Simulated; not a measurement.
# The substitutional impurity Ag_Si in SiO2 (P3_121) at charge −1, part 2 of 2

Wanted: the geometry of Ag_Si at charge −1 in SiO2 (P3_121), and the states that it brings. We take a cell of 72 host atoms with 1 Si taken out and 1 Ag put in.

Plane-wave PAW DFT, r2SCAN; relaxation and single points of a defect supercell at fixed charge in a uniform background.

So far: The starting structure; Geometry, r2SCAN.

## 2. Geometry, r2SCAN (continued)

Level of this step: plane-wave PAW DFT, r2SCAN; relaxation of all atoms of a defect supercell at fixed charge in a uniform background; PAW set soft_1.

The steps of the relaxation:

```tsv
step	energy less that of the first step (eV)	largest force component (eV/Å)
1	0.0000	20.3730
2	-11.3535	6.5997
3	-14.8369	1.9726
4	-15.6814	0.9270
5	-16.0931	0.3644
6	-16.1236	0.2890
7	-16.1634	0.0874
8	-16.2298	0.2473
9	-16.2216	0.2209
10	-16.2537	0.0557
11	-16.2556	0.0328
12	-16.2561	0.0263
13	-16.2565	0.0091
```

Relaxation step 9 was tried and not accepted.

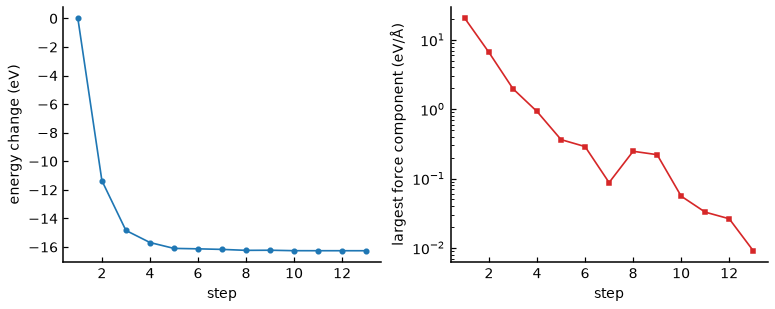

Energy and largest force along the relaxation.

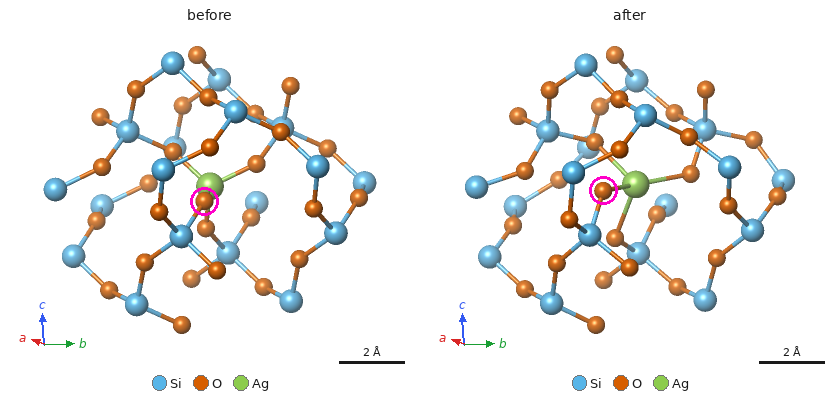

Before and after: the atoms that start within 5 Å of the centre. O9, which moves most, is ringed if it is among them.

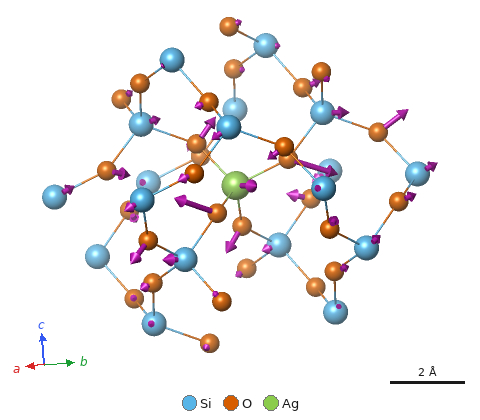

Displacements in the relaxation from the typed sites near the centre, exaggerated, the mean shift taken out; the longest in the cell stands for 0.80 Å.

The atoms that moved most (Å, from the sites as typed, ahead of the random displacement, the mean shift of all atoms taken out):

```tsv
atom	dx	dy	dz	length
O9	0.694	-0.286	0.281	0.802
O14	-0.594	0.458	-0.281	0.801
Ag10	0.260	0.450	0.001	0.519
O40	0.423	-0.040	-0.280	0.509
O34	-0.246	0.346	0.281	0.509
O16	-0.225	0.174	0.331	0.437
O4	0.264	-0.107	-0.330	0.436
O32	-0.297	0.152	-0.088	0.345
```

The largest force component ends at 0.0091 eV/Å, within the tolerance of 0.02 eV/Å. The energy fell by 16.26 eV, counted from the randomly displaced start.

Neighbours of Ag10 at the end:

```tsv
atom	distance (Å)
O14	1.992
O9	1.992
O16	2.087
O4	2.087
Si30	3.174
Si38	3.175
Si12	3.239
Si2	3.240
```

## 3. Single point

The relaxed structure is kept and the sampling changed to a 2×2×2 shifted mesh. This run also reports how far each state near the gap is spread, and the spin density at the nuclei.

The sampling is now a 2×2×2 shifted mesh.

qm1_M2.point/input.yaml reads:

```yaml
crystal:
  checkpoint: "../qm1_M2.relax.run"
  host: checkpoint
total_charge: -1
basis:
  ecutwfc: 500
  xc_grid: 2
hamiltonian:
  xc: r2scan
  pseudopotentials: { kind: paw, paw: { folder: soft_1 } }
kpoints:
  mp_grid: { grid: [2, 2, 2], shift: [0.5, 0.5, 0.5] }
magnetization:
  spin_polarized: true
  initial_magnetization: 2
  spin_locking: { lock_magnetization: hard }
scf:
  occupations: { method: fermi_dirac, width: 0.01 }
  max_iter: 100
output:
  forces: true
  eigenvalues: true
  charged_corrections:
    epsilon: [2.49, 2.49, 2.52]
    static_epsilon: [4.64, 4.64, 4.86]
    defect_position: [0.265514, 0.265514, 0.5]
  eigenstates: { localisation: true }
  populations: true
  efg: {}
  band_densities: [{ bands: [v1, v1] }, { bands: [c1, c1] }]
  write_density: true
  write_potential: true
  volumetric_format: npy
  elf: true
checkpoint:
  read: "../qm1_M2.relax.run"
  write: "../qm1_M2.point.run"
  compress: false
  write_wavefunctions: false
  write_every: 100000
```

Command:

```bash
$ dft run input.yaml --threads 4 --pin off --max-ram 15073MiB --backend cpu --events-out ev --progress --plain --runs-dir out
```

Numbers of over 12 decimals in the logs are rounded to 6 here.

The program printed:

```text
[...]
crystal.checkpoint: the structure is that of <dir>, a `relax` run, at its step 13: its result, under r2scan at a charge of -1 e; 72 atoms read, 0 with a starting moment; crystal.structure_sha256 for this input is
Ag: output.efg is read without spin–orbit coupling, which moves field gradients at and beside such atoms by some per cent and up to a factor of two; PAW files take it under magnetization.noncollinear and magnetization.spin_orbit
[...]
Crystal: 72 atoms, lattice volume = 908.797 Å³
Basis set: ecut = 500 eV, 23025 PW (Γ), exchange–correlation on 144×144×160 points (8 copies of the dense FFT grid, shifted against one another)
Bands: 273, of which v1, the nominal top of the filled ones, is band 200 counted from 1 (199 counted from 0)
Symmetry: 1 space group operations
[...]
k-points: 4 of 8 (time reversal used)
[...]
Stability of the state it starts from, as read at its close in the collinear treatment: not read, because the mixer in use, unlike msr1, does not test its closes by its own steps (another_mixer); its run was given moments
Starting moments: Σ|m| = 2 μB on 72 of 72 sites; this step starts from the density that it was given
[...]
SCF iter   5: F=-49670.510198 eV  HF=-49670.510198 eV  |F-HF|=6.66e-9  |Δ(HF+E_count)|=   8.76e-8  Δρ=1.54e-6 (↑1.48e-6 ↓1.54e-6)  dr2=7.45e-8  dr2_τ=6.14e-10  dr2_m=1.84e-9  M=2.000 μB ∫|m|=2.183 μB  ethr=2.50e-11  ⟨swp⟩=12.8  Hψ=14908  notcnv=0
SCF 1 converged in 5 iterations: F = -49670.510198 eV  dr2 = 7.45e-8
[...]
this state was not tested for a lower state beside it, because the mixer in use, unlike msr1, does not test its closes by its own steps (another_mixer; see scf.mixing.algorithm and scf.lower_state_search)
SCF converged after 5 iterations
Magnetization: 2.0000 μB (201.0000 up, 199.0000 down)
Absolute magnetization: 2.1819 μB (∫|ρ↑−ρ↓|, with the PAW one-centre terms)
[...]
Per-site moments (μB) at R_I (Å): [(6.656956556299893e-6, 0.666414), (0.000610749, 0.663498), (-4.245692652846265e-5, 0.664350), [... 69 left out ...]
Free energy (F): -49670.510198 eV
[...]
Internal energy: -49670.510198 eV  (E = F + TS)
E sigma→0 (E₀):  -49670.510198 eV
Fermi energy:    4.060422 (↑ 6.449777, ↓ 3.900375) eV
[...]
--- Forces (eV/Å), atoms counted from 1 ---
  atom   1  Si    -0.00199797    -0.00262900     0.00446848
  atom   2  Si    -0.00047287    -0.00186928     0.00418250
  [... 1 atom left out ...]
  atom   4  O      0.00266334    -0.00505321     0.00455159
  [... 4 atoms left out ...]
  atom   9  O     -0.00098991     0.00067302     0.00059498
  atom  10  Ag     0.00337160    -0.00054871    -0.00652311
  [... 1 atom left out ...]
  atom  12  Si    -0.00081701     0.00111591    -0.00247475
  [... 1 atom left out ...]
  atom  14  O     -0.00397692     0.00169330     0.00460219
  [... 1 atom left out ...]
  atom  16  O     -0.00554528    -0.00186402    -0.00461165
  [... 15 atoms left out ...]
  atom  32  O     -0.00002504    -0.00084583     0.00099816
  [... 5 atoms left out ...]
  atom  38  Si    -0.00185132     0.00031110     0.00496292
  [... 6 atoms left out ...]
  atom  45  O      0.00069597     0.00207157     0.00365632
  [... 27 atoms left out ...]
  max |Σ_I F_I| component: 8.55e-4 eV/Å
--- PAW observables at the nuclei: V_zz in 10²¹ V/m², potentials from the cell's mean, atoms counted from 1 ---
  [... 2 lines on atoms farther from the defect left out ...]
  atom   2  Si V_zz =    -2.505035   η = 0.3860   by run symmetry: allowed
            electrostatic potential = -1354.777231 V   contact ρ = 12845.997819 e/Å³   contact ρ_s (e/Å³): all electrons -0.088801, valence -0.085671
  [... 2 lines on atoms farther from the defect left out ...]
  atom   4  O  V_zz =   +11.841353   η = 0.7089   by run symmetry: allowed
[...]
atom   9  O  V_zz =    -6.686844   η = 0.9740   by run symmetry: allowed
[...]
atom  10  Ag V_zz =   -17.928526   η = 0.4251   by run symmetry: allowed
[...]
atom  12  Si V_zz =    -2.508552   η = 0.3827   by run symmetry: allowed
[...]
atom  14  O  V_zz =    -6.691564   η = 0.9701   by run symmetry: allowed
[...]
atom  16  O  V_zz =   +11.829397   η = 0.7096   by run symmetry: allowed
[...]
atom  32  O  V_zz =    +9.166310   η = 0.1069   by run symmetry: allowed
[...]
atom  38  Si V_zz =    -2.986533   η = 0.6151   by run symmetry: allowed
[...]
atom  45  O  V_zz =    +9.169715   η = 0.1059   by run symmetry: allowed
[...]
F Makov-Payne    = n/a  (the rows are of the electrons' constant alone; dft place-levels tells what screens the charge)
[...]
--- Band table (eV; the first three rows and the last of 8) ---
[...]
[... further k-points left out ...]
--- Löwdin populations: 72 sites ---
  site symbol       q [e]    m [muB]
     0     Si      2.2051    -0.0001
     1     Si      2.2440    -0.0067
  [... 1 atom left out ...]
     3      O      6.7519     0.4249
  [... 4 atoms left out ...]
     8      O      6.8571     0.1847
     9     Ag     17.6452     0.6984
  [... 1 atom left out ...]
    11     Si      2.2441    -0.0067
  [... 1 atom left out ...]
    13      O      6.8570     0.1847
  [... 1 atom left out ...]
    15      O      6.7522     0.4243
  [... 15 atoms left out ...]
    31      O      6.7868     0.0013
  [... 5 atoms left out ...]
    37     Si      2.2577    -0.0026
  [... 6 atoms left out ...]
    44      O      6.7869     0.0013
  [... 27 atoms left out ...]
  spilling = 0.013089 (of n_electrons = 400.000000)
--- Band densities, each state counted as filled ---
  window                                       electrons  max residual (eV)  cut levels
  bands: [v1, v1]                    1.000000 + 1.000000             4.9e-4           0
  bands: [c1, c1]                    1.000000 + 1.000000             2.8e-4           0
```

Wall time 4.2 min (4 threads of Intel Xeon Platinum 8259CL at 2.50GHz (Skylake/Cascade Lake), shared host); peak memory 6.4 GiB; 15 min of CPU time.

Reading the cycles: dr2 is the Hartree energy of the density residual (eV), the measure of convergence; HF is the Harris–Foulkes estimate of the energy, which meets the free energy F at convergence.

Under r2SCAN at a 2×2×2 shifted mesh the largest force component on this structure is 0.01 eV/Å.

States next to the filling edge at the first k-point, on the run's own zero (eigenstates.tsv). The participation number counts the atoms that a state is spread over, of 72; bands count from 0.

```tsv
spin	band	energy (eV)	occupation	participation	largest share on	share
down	193	2.388	1.00	12.3	O9	0.14
down	194	2.732	1.00	7.1	O9	0.21
down	195	2.800	1.00	6.6	O16	0.27
down	196	2.814	1.00	7.5	O14	0.20
down	197	3.084	1.00	6.8	O4	0.22
down	198	3.493	1.00	4.5	O9	0.28
down	199	4.306	0.00	3.9	Ag10	0.36
down	200	5.074	0.00	4.2	Ag10	0.42
down	201	9.540	0.00	62.7	Ag10	0.04
down	202	10.218	0.00	46.2	Ag10	0.06
down	203	10.358	0.00	55.4	O25	0.03
up	195	2.479	1.00	5.0	O16	0.32
up	196	2.560	1.00	8.5	O4	0.18
up	197	2.760	1.00	4.9	Ag10	0.28
up	198	2.829	1.00	7.9	O9	0.20
up	199	3.310	1.00	4.5	O9	0.29
up	200	3.813	1.00	4.8	Ag10	0.36
up	201	9.473	0.00	50.8	Ag10	0.07
up	202	10.104	0.00	35.3	Ag10	0.11
up	203	10.350	0.00	55.5	O25	0.03
up	204	10.414	0.00	53.6	O18	0.04
up	205	10.853	0.00	50.1	Ag10	0.06
```

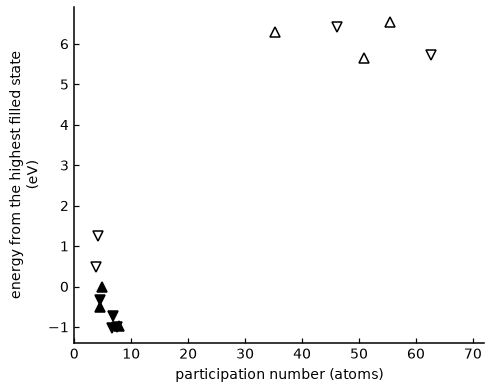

States next to the filling edge at the first k-point: energy against spread. Filled marks are occupied, open marks empty; triangles up and down are the spins.

Under r2SCAN at the first k-point of a 2×2×2 shifted mesh, the highest filled state is spin up, spread over 5 of 72 atoms, and the lowest empty one, 0.49 eV above it, is spin down, spread over 4 of 72 atoms.

Valence electrons by atom (Löwdin), nearest atoms first, with the excess over far atoms of the same element, which can also hold differences between inequivalent host sites (the log counts sites from 0):

```tsv
atom	distance from the centre (Å)	electrons	excess
Ag10	0.51	17.645	-
O4	1.78	6.752	-0.044
O16	1.78	6.752	-0.043
O9	2.18	6.857	0.061
O14	2.18	6.857	0.061
Si2	2.96	2.244	0.037
Si12	2.96	2.244	0.037
O45	3.23	6.787	-0.009
```

The largest moments in the atoms' spheres: Ag10 0.65, O4 0.31, O16 0.31, O14 0.13, O9 0.13, O44 0.01 μB.

Isotropic hyperfine couplings from the contact spin densities (Fermi contact term with core polarisation, no dipolar part), the largest:

```tsv
atom	isotope	distance from the centre (Å)	contact spin density (e/Å³)	A (MHz)
O4	17O	1.78	0.854	-38.4
O16	17O	1.78	0.853	-38.3
Ag10	107Ag	0.51	-1.81	24.4
O9	17O	2.18	0.386	-17.3
O14	17O	2.18	0.385	-17.3
Si2	29Si	2.96	-0.0888	5.8
Si12	29Si	2.96	-0.0888	5.8
O44	17O	4.19	0.113	-5.1
O33	17O	4.19	0.113	-5.1
Si30	29Si	3.30	-0.0311	2.0
```

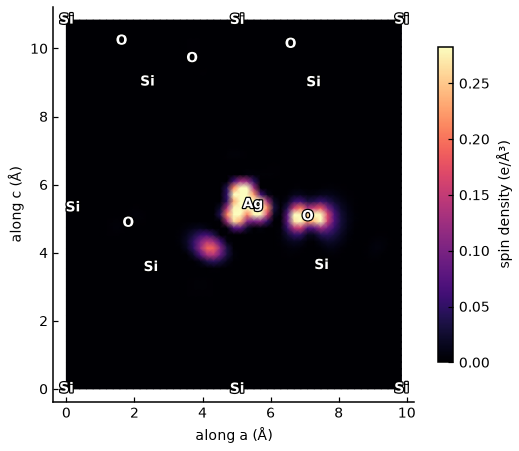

Spin density in the ac plane at fractional y = 0.266, through the centre, with atoms of Si and O and Ag within 0.45 Å of it.

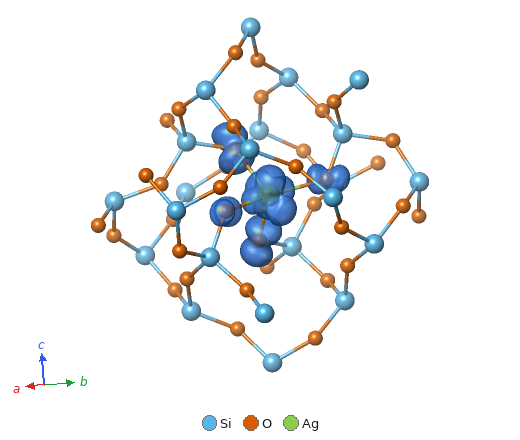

Surface of spin density = 0.07 e/Å³, which holds about 70 % of the integral of its size. Atoms within 5.5 Å of the centre are drawn.

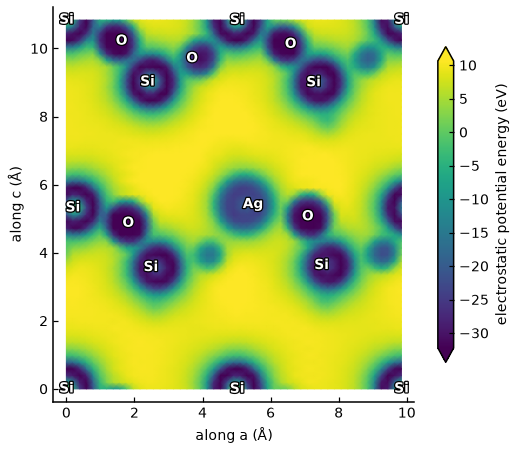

Electrostatic potential energy in the ac plane at fractional y = 0.266, through the centre, with atoms of Si and O and Ag within 0.45 Å of it. With pseudopotentials it is smooth inside the atoms' cores, unlike the true potential.

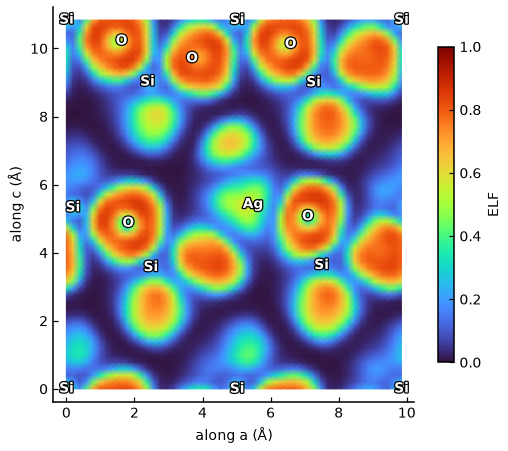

ELF in the ac plane at fractional y = 0.266, through the centre, with atoms of Si and O and Ag within 0.45 Å of it. It is the smooth field of the valence electrons, not physical close to the nuclei.

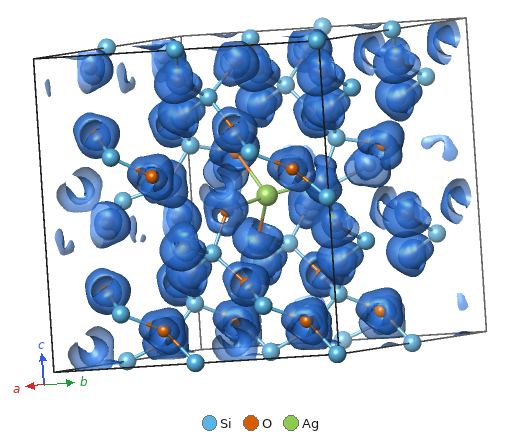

Surface of ELF = 0.8. Bonds to atoms that aren't drawn are left out.

From the caveats of place-levels on the r2SCAN run of this state at a 2×2×2 shifted mesh, each cut to its opening words:

- charge −1 (2 μB): its alignment with the host at atomic sites is doubtful: the mean over the far sites moves by -0.0516 eV from their farther parts to their nearer, more than [...]
- charge −1 (2 μB): flagged: stability check not made

## 4. Outcome

```yaml
charge: −1
total_moment: 2.00 μB, locked in the input
energy_over_the_lowest_state_of_this_charge_uncorrected: 0.21 eV
energy_gained_in_the_first_finished_relaxation_of_this_state_as_set_up: 16.26 eV, from the randomly displaced start
largest_displacement_from_the_ideal_sites: 0.80 Å
neighbours_of_ag10: O 1.99, O 1.99, O 2.09, O 2.09, Si 3.17, Si 3.18 Å
correction_by_place_levels_image_charge_and_alignment_r2scan: 0.19 eV
move_of_ag10_off_its_site: 0.52 Å
highest_filled_state_at_the_first_k_point: spin up, spread over 5 of 72 atoms
lowest_empty_state_at_the_first_k_point: 0.49 eV above it, spin down, spread over 4 of 72 atoms
largest_moment_in_an_atom_s_sphere: 0.65 μB on Ag10
largest_contact_hyperfine_coupling: -38 MHz (17O, O4)
```

At charge −1 the cell relaxes by 16.26 eV from its start (a figure that depends in part on that start) in its first finished relaxation; after the last one (r2SCAN) atoms stand up to 0.80 Å from the ideal sites; at the first k-point the highest filled state is spread over 5 of 72 atoms and the lowest empty one lies 0.49 eV above it. place-levels (r2SCAN) holds charge −1 at 0 μB (lowest) and 2 μB (0.20 eV over the lowest), and puts (0/−1) at 1.73 eV and (−1/−2) at 3.62 eV above the valence top, with a gap of 6.60 eV. Another run of this charge, with another spin or start, lies 0.21 eV lower under r2SCAN at a 2×2×2 shifted mesh, so this is not the ground state. The energy fell by 16.257 eV from the randomly displaced start; against the sites as typed, O9 ends farthest off, by 0.80 Å, once the mean shift is taken out. Keep in mind: r2SCAN makes the gap too small and tends to spread out bound carriers; spin–orbit coupling, which can matter with heavy atoms, is left out.

[Logs are printed without paths, hosts, clocks, repeated set-up lines and the standing remarks that a program may print on its own settings, such as how far it seeks lower states.]

[Hosts, paths, dates, database ids (printed as entryN), source tags and the programs' standing remarks are cut or masked in the printed files.]

[A defect's name tells the site on which it was built; relaxed atoms can leave that site.]

[For some hosts the program warned that the k-mesh of the response run may be too coarse for force constants and the static dielectric constant; such warnings are not shown here.]
